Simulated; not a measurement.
# Relaxation around a Ge vacancy in ThGeO₄

A Ge vacancy in ThGeO₄, a crystal with space group I4₁/amd: charge state −1, in a supercell of 47 atoms whose total spin moment was set to 3 μB. The atoms were relaxed with PBEsol.

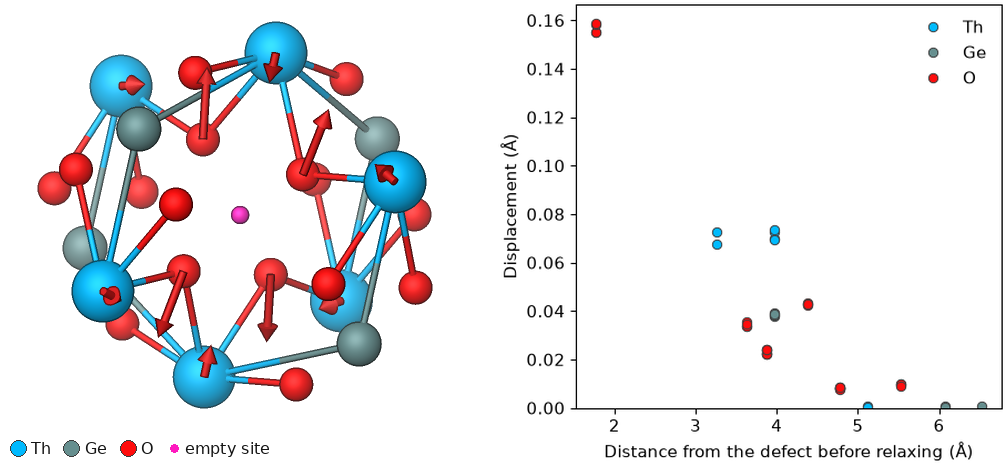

Left: the surroundings of the defect before relaxing, with arrows 9 times as long as the displacements. Right: how far each atom moves.

The nearest neighbours of the empty site are four O. Their distance from it grows from 1.76 to 1.89 Å on average. The largest displacement is 0.16 Å; beyond 4.9 Å, half the shortest distance between a defect and its periodic image, no atom moves by more than 0.02 Å.

The run (relaxation of atoms, PBEsol, spin-polarised, Th8Ge7O32, 47 atoms, charge -1, k-mesh 1×1×1, cutoff 420 eV) took 86 s on 4 threads of Arm Neoverse V1, shared host.
